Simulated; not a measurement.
# Mode Grüneisen parameters of RbBr

RbBr, cubic, space group Fm3̄m (No. 225); a = 7.014 Å. Phonons computed with PBE in Quantum ESPRESSO and phonopy by finite displacements in a 2 × 2 × 2 supercell.

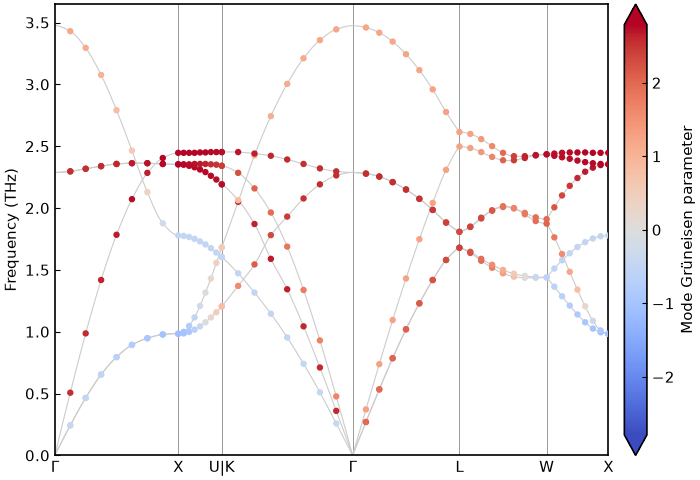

The Grüneisen parameter of a mode, −d ln ω / d ln V, tells how its frequency responds to a change of volume; here it comes from phonons at 98.0 and 102.0 % of the volume. Apart from Γ itself it runs on this path from −1.08 (at X, 0.98 THz) to 2.80 (at X, 2.45 THz). 23 % of the points are negative: these modes stiffen as the crystal expands, and where they dominate, at low temperature, they can make it contract on heating.

Measured cost of this study's runs, whether or not they are used above (PBE, RbBr, cutoff 40 Ry), on shared hosts:

| program | run | atoms | k-mesh | supercell | hardware | runs | wall time |
| --- | --- | --- | --- | --- | --- | --- | --- |
| Quantum ESPRESSO's pw.x | SCF | 2 | 4×4×4 | – | 4 MPI ranks of Arm Neoverse N1 | 1 | 4.8 s |
| Quantum ESPRESSO's pw.x | cell relaxation | 2 | 6×6×6 | – | 4 MPI ranks of Arm Neoverse N1 | 1 | 50 s |
| Quantum ESPRESSO's pw.x | SCF | 2 | 8×8×8 | – | 4 MPI ranks of Arm Neoverse N1 | 6 | 10 to 11 s each |
| Quantum ESPRESSO's ph.x | phonons by linear response | 2 | 8×8×8 | – | 4 MPI ranks of Arm Neoverse N1 | 6 | 3.2 to 3.3 min each |
| Quantum ESPRESSO's pw.x | SCF | 16 in the unit cell | 2×2×2 | 2×2×2 | 2 MPI ranks of Arm Neoverse N1 | 7 | 4.8 to 5.4 min each |

Each time is that of one step. Some steps read the files of earlier runs, which need not all be listed here.

[This study's Quantum ESPRESSO runs used version 7.5.]
